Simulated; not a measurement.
# ZnO (P6_3mc): P_O, q = −1

Wanted: the geometry of P_O at charge −1 in ZnO (P6_3mc), and the states that it brings. We take a cell of 72 host atoms with 1 O taken out and 1 P put in.

Program: an electronic-structure code. Level of theory: plane-wave PAW DFT, r2SCAN; relaxation and single points of a defect supercell at fixed charge in a uniform background. Results are calculated unless marked as measured.

## (1) The structure

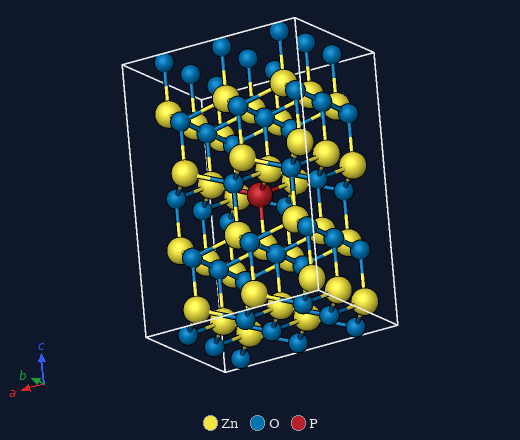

Start, viewed from a free direction; zinc yellow, oxygen blue, phosphorus red. Some periodic images of atoms are drawn too.

The cell holds 72 atoms: 36 Zn, 35 O and 1 P. Its edges and angles: a = 9.705 Å, b = 9.705 Å, c = 10.424 Å, α = 90.0°, β = 90.0°, γ = 120.0°. It derives from ZnO (space group P6_3mc). Nearest the centre at fractional (0.556, 0.444, 0.440): P35 at 0.00 Å, Zn30 at 1.97 Å, Zn62 at 1.97 Å, Zn38 at 1.97 Å, Zn33 at 1.98 Å, O32 at 3.21 Å, O28 at 3.21 Å, O64 at 3.21 Å. The cell carries charge −1.

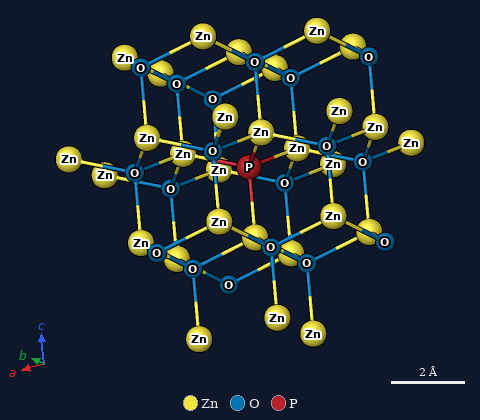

The atoms within 5 Å of the centre.

Known beforehand: the electronic dielectric constant, (5.30, 5.30, 5.34), and the static one, (10.07, 10.07, 10.93), from a response run on this crystal (DFPT, PBEsol) at that run's own cell.

The cell's shortest repeat is 9.7 Å.

## (2) Relaxing the atoms, r2SCAN

Random displacements of about 0.05 Å break the site symmetry at the start, so that the relaxation can reach a distorted minimum if there is one. Forces are taken at one point at (¼, ¼, ¼). The cell holds 1 electron more than the neutral one, with a uniform background that keeps it neutral on the whole.

The input, qm1.relax/input.yaml:

```yaml
crystal:
  lattice:
    - [9.70468648, 0.0, 0.0]
    - [-4.85234324, 8.40450503, 0.0]
    - [0.0, 0.0, 10.424417]
  atoms:
    - { symbol: Zn, position: [0.22222222, 0.11111111, 0.25020876] }
    - { symbol: Zn, position: [0.11111111, 0.22222222, 0.00020876] }
    - { symbol: O, position: [0.22222222, 0.11111111, 0.43994624] }
    - { symbol: O, position: [0.11111111, 0.22222222, 0.18994624] }
    - { symbol: Zn, position: [0.22222222, 0.11111111, 0.75020876] }
    - { symbol: Zn, position: [0.11111111, 0.22222222, 0.50020876] }
    - { symbol: O, position: [0.22222222, 0.11111111, 0.93994624] }
    - { symbol: O, position: [0.11111111, 0.22222222, 0.68994624] }
    - { symbol: Zn, position: [0.22222222, 0.44444444, 0.25020876] }
    - { symbol: Zn, position: [0.11111111, 0.55555556, 0.00020876] }
    - { symbol: O, position: [0.22222222, 0.44444444, 0.43994624] }
    - { symbol: O, position: [0.11111111, 0.55555556, 0.18994624] }
    - { symbol: Zn, position: [0.22222222, 0.44444444, 0.75020876] }
    - { symbol: Zn, position: [0.11111111, 0.55555556, 0.50020876] }
    - { symbol: O, position: [0.22222222, 0.44444444, 0.93994624] }
    - { symbol: O, position: [0.11111111, 0.55555556, 0.68994624] }
    - { symbol: Zn, position: [0.22222222, 0.77777778, 0.25020876] }
    - { symbol: Zn, position: [0.11111111, 0.88888889, 0.00020876] }
    - { symbol: O, position: [0.22222222, 0.77777778, 0.43994624] }
    - { symbol: O, position: [0.11111111, 0.88888889, 0.18994624] }
    - { symbol: Zn, position: [0.22222222, 0.77777778, 0.75020876] }
    - { symbol: Zn, position: [0.11111111, 0.88888889, 0.50020876] }
    - { symbol: O, position: [0.22222222, 0.77777778, 0.93994624] }
    - { symbol: O, position: [0.11111111, 0.88888889, 0.68994624] }
    - { symbol: Zn, position: [0.55555556, 0.11111111, 0.25020876] }
    - { symbol: Zn, position: [0.44444444, 0.22222222, 0.00020876] }
    - { symbol: O, position: [0.55555556, 0.11111111, 0.43994624] }
    - { symbol: O, position: [0.44444444, 0.22222222, 0.18994624] }
    - { symbol: Zn, position: [0.55555556, 0.11111111, 0.75020876] }
    - { symbol: Zn, position: [0.44444444, 0.22222222, 0.50020876] }
    - { symbol: O, position: [0.55555556, 0.11111111, 0.93994624] }
    - { symbol: O, position: [0.44444444, 0.22222222, 0.68994624] }
    - { symbol: Zn, position: [0.55555556, 0.44444444, 0.25020876] }
    - { symbol: Zn, position: [0.44444444, 0.55555556, 0.00020876] }
    - { symbol: P, position: [0.55555556, 0.44444444, 0.43994624] }
    - { symbol: O, position: [0.44444444, 0.55555556, 0.18994624] }
    - { symbol: Zn, position: [0.55555556, 0.44444444, 0.75020876] }
    - { symbol: Zn, position: [0.44444444, 0.55555556, 0.50020876] }
    - { symbol: O, position: [0.55555556, 0.44444444, 0.93994624] }
    - { symbol: O, position: [0.44444444, 0.55555556, 0.68994624] }
    - { symbol: Zn, position: [0.55555556, 0.77777778, 0.25020876] }
    - { symbol: Zn, position: [0.44444444, 0.88888889, 0.00020876] }
    - { symbol: O, position: [0.55555556, 0.77777778, 0.43994624] }
    - { symbol: O, position: [0.44444444, 0.88888889, 0.18994624] }
    - { symbol: Zn, position: [0.55555556, 0.77777778, 0.75020876] }
    - { symbol: Zn, position: [0.44444444, 0.88888889, 0.50020876] }
    - { symbol: O, position: [0.55555556, 0.77777778, 0.93994624] }
    - { symbol: O, position: [0.44444444, 0.88888889, 0.68994624] }
    - { symbol: Zn, position: [0.88888889, 0.11111111, 0.25020876] }
    - { symbol: Zn, position: [0.77777778, 0.22222222, 0.00020876] }
    - { symbol: O, position: [0.88888889, 0.11111111, 0.43994624] }
    - { symbol: O, position: [0.77777778, 0.22222222, 0.18994624] }
    - { symbol: Zn, position: [0.88888889, 0.11111111, 0.75020876] }
    - { symbol: Zn, position: [0.77777778, 0.22222222, 0.50020876] }
    - { symbol: O, position: [0.88888889, 0.11111111, 0.93994624] }
    - { symbol: O, position: [0.77777778, 0.22222222, 0.68994624] }
    - { symbol: Zn, position: [0.88888889, 0.44444444, 0.25020876] }
    - { symbol: Zn, position: [0.77777778, 0.55555556, 0.00020876] }
    - { symbol: O, position: [0.88888889, 0.44444444, 0.43994624] }
    - { symbol: O, position: [0.77777778, 0.55555556, 0.18994624] }
    - { symbol: Zn, position: [0.88888889, 0.44444444, 0.75020876] }
    - { symbol: Zn, position: [0.77777778, 0.55555556, 0.50020876] }
    - { symbol: O, position: [0.88888889, 0.44444444, 0.93994624] }
    - { symbol: O, position: [0.77777778, 0.55555556, 0.68994624] }
    - { symbol: Zn, position: [0.88888889, 0.77777778, 0.25020876] }
    - { symbol: Zn, position: [0.77777778, 0.88888889, 0.00020876] }
    - { symbol: O, position: [0.88888889, 0.77777778, 0.43994624] }
    - { symbol: O, position: [0.77777778, 0.88888889, 0.18994624] }
    - { symbol: Zn, position: [0.88888889, 0.77777778, 0.75020876] }
    - { symbol: Zn, position: [0.77777778, 0.88888889, 0.50020876] }
    - { symbol: O, position: [0.88888889, 0.77777778, 0.93994624] }
    - { symbol: O, position: [0.77777778, 0.88888889, 0.68994624] }
  host:
    repeats: [3, 3, 2]
    atoms:
      - { symbol: Zn, position: [0.66666667, 0.33333333, 0.50041752] }
      - { symbol: Zn, position: [0.33333333, 0.66666667, 0.00041752] }
      - { symbol: O, position: [0.66666667, 0.33333333, 0.87989248] }
      - { symbol: O, position: [0.33333333, 0.66666667, 0.37989248] }
total_charge: -1
basis:
  ecutwfc: 500
  xc_grid: 2
hamiltonian:
  xc: r2scan
  pseudopotentials: { kind: paw, paw: { folder: soft_1 } }
kpoints:
  mp_grid: { grid: [1, 1, 1], shift: [0.25, 0.25, 0.25] }
scf:
  occupations: { method: fixed }
  max_iter: 60
output:
  forces: true
  charged_corrections:
    epsilon: [5.3, 5.3, 5.34]
    static_epsilon: [10.07, 10.07, 10.93]
    defect_position: [0.555556, 0.444444, 0.439946]
relax:
  f_tol: 0.02
  max_steps: 80
  random_displacement: { amplitude: 0.05, seed: 9654 }
checkpoint:
  write: "../qm1.relax.run"
  compress: false
  write_wavefunctions: true
  write_every: 100000
```

Command:

```console
$ dft run input.yaml --threads 8 --pin off --max-ram 15073MiB --backend cpu --events-out ev --progress --plain --runs-dir out
```

Numbers of over 12 decimals in the logs are rounded to 6 here.

Output:

```text
[... repeated set-up lines and file paths are left out, and long positions are rounded to six places ...]
Engine: dft, aarch64-unknown-linux-gnu
Pseudopotentials: kind: paw
Pseudopotential: Zn, paw, valence charge 12, recommended cutoff 500 eV (meta_gga), soft_1/Zn.paw
Pseudopotential: O, paw, valence charge 6, recommended cutoff 500 eV (meta_gga), soft_1/O.paw
Pseudopotential: P, paw, valence charge 5, recommended cutoff 500 eV (meta_gga), soft_1/P.paw
Functional definition: r2SCAN
  parameter k0 = 0.174
  parameter k1 = 0.065
  parameter a1 = 4.9479
  exchange = r2scan_x(k0 = k0, k1 = k1, a1 = a1)
  correlation = r2scan_c
Crystal: 72 atoms, lattice volume = 850.248 Å³
Basis set: ecut = 500 eV, 21561 PW (Γ), exchange–correlation on 144×144×160 points (8 copies of the dense FFT grid, shifted against one another)
Bands: 396, of which v1, the nominal top of the filled ones, is band 324 counted from 1 (323 counted from 0)
Symmetry: 1 space group operations
k-points: 1
Non-local potential: Zn, projectors of the file, l = 0: 2, l = 1: 2, l = 2: 3, l = 3: 1
Non-local potential: O, projectors of the file, l = 0: 2, l = 1: 2, l = 2: 1
Non-local potential: P, projectors of the file, l = 0: 2, l = 1: 2, l = 2: 1
PAW form: soft (Blöchl's): semilocal exchange-correlation on the pseudo side does not see the compensation charge
PAW frozen core: Zn, regenerated for the run's functional (the file was generated under x = pbe(κ = 0.804, μ = 0.219515), c = pbe(β = 0.066725))
PAW frozen core: O, regenerated for the run's functional (the file was generated under x = pbe(κ = 0.804, μ = 0.219515), c = pbe(β = 0.066725))
PAW frozen core: P, regenerated for the run's functional (the file was generated under x = pbe(κ = 0.804, μ = 0.219515), c = pbe(β = 0.066725))
PAW one-centre angular grid: Zn, 590 points (default); XC on 160 Gauss nodes
PAW one-centre angular grid: O, 302 points (default); XC on 160 Gauss nodes
PAW one-centre angular grid: P, 302 points (default); XC on 160 Gauss nodes
Initial density: superposition of atomic densities (chi_scale 0.1, normalization cell, long waves kept (reshape's long-wave potential 0.51 eV rms))
Initial wavefunctions: pseudopotential atomic-orbital guess
Functional: x = r2scan, c = r2scan; τ floored in thin density (d = 2e-4 eV/Å³)
SCF iter   1: F=—  HF=-140413.991088 eV  |F-HF|=—  |Δ(HF+E_count)|=         —  Δρ=1.16e-1  dr2=7.70e1  dr2_τ=1.58e0  ethr=3.10e-3  ⟨swp⟩=5.0  Hψ=1658  notcnv=0  defer=68
preconditioner: auto → Resta (q_TF=auto, 2.608 Å⁻¹)  ε∞=5.9  [insulator: Δε(μ)=3.110 eV  Ē_g=14.642 eV  n_scr=242 (ndim 8)  ℏωp=32.4 eV  f_vac=0.000  ε∞_Penn≈5.9]
SCF iter   2: F=—  HF=-140396.978402 eV  |F-HF|=—  |Δ(HF+E_count)|=    1.70e1  Δρ=3.08e-2  dr2=1.32e1  dr2_τ=3.06e-1  ethr=3.10e-3  ⟨swp⟩=3.0  Hψ=731  notcnv=0  defer=68
SCF iter   3: F=—  HF=-140395.099486 eV  |F-HF|=—  |Δ(HF+E_count)|=    1.88e0  Δρ=2.17e-2  dr2=4.85e0  dr2_τ=8.32e-2  ethr=2.04e-3  ⟨swp⟩=2.0  Hψ=723  notcnv=0  defer=69
SCF iter   4: F=—  HF=-140394.468959 eV  |F-HF|=—  |Δ(HF+E_count)|=   6.31e-1  Δρ=1.03e-2  dr2=4.97e-1  dr2_τ=1.31e-2  ethr=7.48e-4  ⟨swp⟩=3.0  Hψ=725  notcnv=0  defer=70
SCF iter   5: F=—  HF=-140394.645486 eV  |F-HF|=—  |Δ(HF+E_count)|=   1.77e-1  Δρ=6.33e-3  dr2=2.73e-1  dr2_τ=1.39e-2  ethr=7.68e-5  ⟨swp⟩=3.0  Hψ=1011  notcnv=0  defer=70
SCF iter   6: F=—  HF=-140394.550554 eV  |F-HF|=—  |Δ(HF+E_count)|=   9.49e-2  Δρ=2.78e-3  dr2=3.68e-2  dr2_τ=4.61e-4  ethr=4.21e-5  ⟨swp⟩=2.0  Hψ=621  notcnv=0  defer=70
SCF iter   7: F=—  HF=-140394.547101 eV  |F-HF|=—  |Δ(HF+E_count)|=   3.45e-3  Δρ=7.39e-4  dr2=3.24e-3  dr2_τ=2.76e-4  ethr=5.68e-6  ⟨swp⟩=3.0  Hψ=734  notcnv=0  defer=70
SCF iter   8: F=—  HF=-140394.548297 eV  |F-HF|=—  |Δ(HF+E_count)|=   1.20e-3  Δρ=5.65e-4  dr2=1.89e-3  dr2_τ=1.71e-5  ethr=5.00e-7  ⟨swp⟩=3.0  Hψ=897  notcnv=0  defer=70
SCF iter   9: F=—  HF=-140394.547952 eV  |F-HF|=—  |Δ(HF+E_count)|=   3.45e-4  Δρ=1.33e-4  dr2=1.56e-4  dr2_τ=5.81e-6  ethr=2.92e-7  ⟨swp⟩=3.0  Hψ=654  notcnv=0  defer=70
SCF iter  10: F=—  HF=-140394.547920 eV  |F-HF|=—  |Δ(HF+E_count)|=   3.21e-5  Δρ=4.35e-5  dr2=1.15e-5  dr2_τ=5.96e-7  ethr=2.40e-8  ⟨swp⟩=3.0  Hψ=723  notcnv=0  defer=70
SCF iter  11: F=-140394.547912 eV  HF=-140394.547921 eV  |F-HF|=9.88e-6  |Δ(HF+E_count)|=   1.41e-6  Δρ=3.83e-5  dr2=7.29e-6  dr2_τ=3.53e-7  ethr=1.54e-9  ⟨swp⟩=6.0  Hψ=1518  notcnv=0
SCF 1 converged in 11 iterations: F = -140394.547912 eV  dr2 = 7.29e-6
  greatest PAW one-centre occupation: 0.987 electrons in one spin orbital (limit 2), on the Zn atom at site 5 (counted from 0), in its partial waves of l = 2
relax step   1: F+E_penalty+E_count = -140394.54791151 eV  Δ(F+E_penalty+E_count) = +0.000e0 eV  max|allowed force component| = 4.291e0 eV/Å  Δτ_max = 0.0000 Å  (11 SCF iters, dr2 threshold 1.00e-5 eV, accepted)
[... the SCF cycles and remarks between the steps are left out from here to the last step ...]
relax step   2: F+E_penalty+E_count = -140397.40583500 eV  Δ(F+E_penalty+E_count) = -2.858e0 eV  max|allowed force component| = 1.006e0 eV/Å  Δτ_max = 0.1717 Å  (8 SCF iters, dr2 threshold 1.00e-4 eV, accepted)
relax step   3: F+E_penalty+E_count = -140398.13306054 eV  Δ(F+E_penalty+E_count) = -7.272e-1 eV  max|allowed force component| = 2.234e-1 eV/Å  Δτ_max = 0.1413 Å  (7 SCF iters, dr2 threshold 6.33e-5 eV, accepted)
relax step   4: F+E_penalty+E_count = -140398.14922307 eV  Δ(F+E_penalty+E_count) = -1.616e-2 eV  max|allowed force component| = 5.870e-2 eV/Å  Δτ_max = 0.0200 Å  (7 SCF iters, dr2 threshold 3.12e-6 eV, accepted)
relax step   5: F+E_penalty+E_count = -140398.15174825 eV  Δ(F+E_penalty+E_count) = -2.525e-3 eV  max|allowed force component| = 2.199e-2 eV/Å  Δτ_max = 0.0074 Å  (7 SCF iters, accepted)
relax step   6: F+E_penalty+E_count = -140398.15150974 eV  Δ(F+E_penalty+E_count) = +2.385e-4 eV  max|allowed force component| = 1.582e-2 eV/Å  Δτ_max = 0.0080 Å  (7 SCF iters, rejected (line search))
SCF iter   1: F=—  HF=-140398.150113 eV  |F-HF|=—  |Δ(HF+E_count)|=         —  Δρ=4.29e-4  dr2=6.96e-4  dr2_τ=4.42e-3  ethr=1.08e-6  ⟨swp⟩=5.0  Hψ=900  notcnv=0  defer=70
SCF iter   2: F=—  HF=-140398.151073 eV  |F-HF|=—  |Δ(HF+E_count)|=   9.60e-4  Δρ=2.28e-4  dr2=1.71e-4  dr2_τ=5.16e-6  ethr=1.07e-7  ⟨swp⟩=2.0  Hψ=756  notcnv=0  defer=70
SCF iter   3: F=—  HF=-140398.151097 eV  |F-HF|=—  |Δ(HF+E_count)|=   2.35e-5  Δρ=4.94e-5  dr2=1.13e-5  dr2_τ=1.26e-6  ethr=2.64e-8  ⟨swp⟩=3.0  Hψ=620  notcnv=0  defer=70
SCF iter   4: F=—  HF=-140398.151784 eV  |F-HF|=—  |Δ(HF+E_count)|=   6.87e-4  Δρ=2.96e-5  dr2=3.72e-6  dr2_τ=1.44e-7  ethr=1.75e-9  ⟨swp⟩=3.0  Hψ=739  notcnv=0  defer=70
SCF iter   5: F=—  HF=-140398.151783 eV  |F-HF|=—  |Δ(HF+E_count)|=   1.20e-6  Δρ=7.57e-6  dr2=3.94e-7  dr2_τ=1.38e-8  ethr=5.74e-10  ⟨swp⟩=2.0  Hψ=619  notcnv=0  defer=70
SCF iter   6: F=-140398.151783 eV  HF=-140398.151783 eV  |F-HF|=6.01e-8  |Δ(HF+E_count)|=   1.73e-7  Δρ=3.67e-6  dr2=8.86e-8  dr2_τ=1.15e-8  ethr=1.54e-11  ⟨swp⟩=5.0  Hψ=1431  notcnv=0
SCF 7 converged in 6 iterations: F = -140398.151783 eV  dr2 = 8.86e-8
relax step   7: F+E_penalty+E_count = -140398.15178269 eV  Δ(F+E_penalty+E_count) = -3.444e-5 eV  max|allowed force component| = 5.544e-3 eV/Å  Δτ_max = 0.0039 Å  (6 SCF iters, accepted)
NSCF: frozen V_eff on 1 k-points
the band table was solved once a step of the walk had ended and its energy, with any forces and stress, was formed, with the checks that follow a solve (1548 applications of the Hamiltonian). They found nothing against the state; [...]
iter 1 solved again at ethr=1.37e-11 eV; its pass at ethr=3.10e-3 eV (dr2=8.87e-8 eV) is discarded
SCF iter   1: F=—  HF=-140398.151783 eV  |F-HF|=—  |Δ(HF+E_count)|=         —  Δρ=3.66e-6  dr2=8.85e-8  dr2_τ=1.15e-8  ethr=1.37e-11  ⟨swp⟩=1.0  Hψ=1101  notcnv=0
SCF iter   2: F=-140398.151783 eV  HF=-140398.151783 eV  |F-HF|=9.02e-10  |Δ(HF+E_count)|=   1.33e-8  Δρ=1.02e-6  dr2=8.55e-9  dr2_τ=1.79e-9  ethr=1.37e-11  ⟨swp⟩=4.0  Hψ=1123  notcnv=0
SCF 8 converged in 2 iterations: F = -140398.151783 eV  dr2 = 8.55e-9
NSCF: frozen V_eff on 1 k-points
the band table was solved once a step of the walk had ended and its energy, with any forces and stress, was formed, with the checks that follow a solve (1124 applications of the Hamiltonian). They found nothing against the state; [...]
SCF converged after 2 iterations
Free energy (F): -140398.151783 eV
Harris-Foulkes:  -140398.151783 eV  (|F-HF|=9.02e-10)
Internal energy: -140398.151783 eV  (E = F + TS)
E sigma→0 (E₀):  -140398.151783 eV
Fermi energy:    7.895124 eV
--- Per-component energies (eV) ---
  E_band       = 947.715851
  E_kinetic    = 11272.234190
  E_local      = -79994.917346  (includes V_loc(G=0)·N_el)
  E_nonlocal   = 31793.367542
  E_hartree    = 30229.070067
  E_xc         = -5059.167843
  E_vxc        = -5473.349601  (∫ρ·V_xc dr)
  E_paw        = -75407.581477  (= ΣΔE_a)
  E_vpaw       = -17428.527573  (= ΣTr[D̂ρ^β])
  E_aug_tail   = 0.011293  (compensation charges beyond the density's cutoff)
  E_vtau       = 320.757719  (kinetic-family band-sum trace: ∫τ·v_τ [+ j·A + Jᵃ·Aᵃ] dr)
  E_ewald      = -53223.385219
  E_core_change = -7.782989  (= ΣΔE_core)
  E_smearing   = -0.000000  (= −TS)
  E_closure    = -0.000000  (closes the sum)
  E_deformation_potential = -14.298978  (in the stress; not in F)
  Σ components = -140398.151783   (vs F -140398.151783, Δ=0.00e0)
--- Forces (eV/Å), atoms counted from 1 ---
  atom   1  Zn     0.00113491    -0.00011101     0.00016485
  atom   2  Zn    -0.00152951    -0.00099532     0.00226614
  [... 25 atoms left out ...]
  atom  28  O      0.00014709     0.00100076    -0.00411833
  [... 1 atom left out ...]
  atom  30  Zn    -0.00179722     0.00047285     0.00061981
  [... 1 atom left out ...]
  atom  32  O      0.00002312     0.00231641     0.00176055
  atom  33  Zn     0.00221942     0.00074537     0.00020687
  [... 1 atom left out ...]
  atom  35  P     -0.00196027     0.00437069     0.00442884
  [... 2 atoms left out ...]
  atom  38  Zn     0.00043249    -0.00392013    -0.00315298
  [... 1 atom left out ...]
  atom  40  O      0.00132735    -0.00132989     0.00554666
  [... 19 atoms left out ...]
  atom  60  O     -0.00213905    -0.00082808    -0.00356934
  [... 1 atom left out ...]
  atom  62  Zn    -0.00064809    -0.00192835    -0.00179561
  [... 1 atom left out ...]
  atom  64  O     -0.00335642    -0.00245388     0.00284270
  [... 8 atoms left out ...]
  max |Σ_I F_I| component: 8.93e-4 eV/Å
--- Charged-cell corrections in eV (Makov–Payne, q = -1.000 e, ε = [10.070, 10.070, 10.930]) ---
  F (periodic)     = -140398.151783  (uncorrected; the corrections below are reported, never added to it)
  E_corr1          = +0.209311  (monopole, q²α_M/2ε̄L, of the cell on which ε is isotropic)
  F Makov-Payne    = -140397.942471  (F + E_corr1; no measured alignment; for a localised charge, not one spread in a band: unchecked)
  no potential alignment in this run, which stands beside a crystal: run the host's input off dft write-host-input, and read the two finished runs by dft place-levels (neither reads a slab, a wire or a sheet, whose cell leaves a vacuum)
--- Band table (eV) ---
  k-point 0: bands = ["-12.0465", "-11.9348", "-11.8816", "-11.8425", [... 388 left out ...] "17.6591", "17.7091", "17.8515", "17.8811"]
--- Relaxed structure (7 steps of the walk, 6 accepted, 0 SCFs on fresh bases) ---
  F+E_penalty+E_count = -140398.15178269 eV   max|allowed force component| = 5.544e-3 eV/Å
  atoms:
    - { symbol: Zn, position: [0.227842, 0.113399, 0.251346] }
    - { symbol: Zn, position: [0.110000, 0.221846, 0.004395] }
    [... 25 atoms left out ...]
    - { symbol: O, position: [0.441317, 0.214674, 0.174823] }
    [... 1 atom left out ...]
    - { symbol: Zn, position: [0.434063, 0.200610, 0.509618] }
    [... 1 atom left out ...]
    - { symbol: O, position: [0.440050, 0.212260, 0.701016] }
    - { symbol: Zn, position: [0.556295, 0.444210, 0.224147] }
    [... 1 atom left out ...]
    - { symbol: P, position: [0.554725, 0.444795, 0.436253] }
    [... 2 atoms left out ...]
    - { symbol: Zn, position: [0.432904, 0.567223, 0.509260] }
    [... 1 atom left out ...]
    - { symbol: O, position: [0.439746, 0.560210, 0.700791] }
    [... 19 atoms left out ...]
    - { symbol: O, position: [0.785681, 0.559046, 0.174606] }
    [... 1 atom left out ...]
    - { symbol: Zn, position: [0.799193, 0.565897, 0.509244] }
    [... 1 atom left out ...]
    - { symbol: O, position: [0.787453, 0.559797, 0.700695] }
    [... 8 atoms left out ...]
```

Wall time 2.4 min (8 threads of Arm Neoverse V1, shared host); peak memory 2.9 GiB; 19 min of CPU time.

(Continued in part 2 of 2.)

[Logs are printed without paths, hosts, clocks, repeated set-up lines and the standing remarks that a program may print on its own settings, such as how far it seeks lower states.]

[Hosts, paths, dates, database ids (printed as entryN), source tags and the programs' standing remarks are cut or masked in the printed files.]

[A defect's name tells the site on which it was built; relaxed atoms can leave that site.]

[For some hosts the program warned that the k-mesh of the response run may be too coarse for force constants and the static dielectric constant; such warnings are not shown here.]
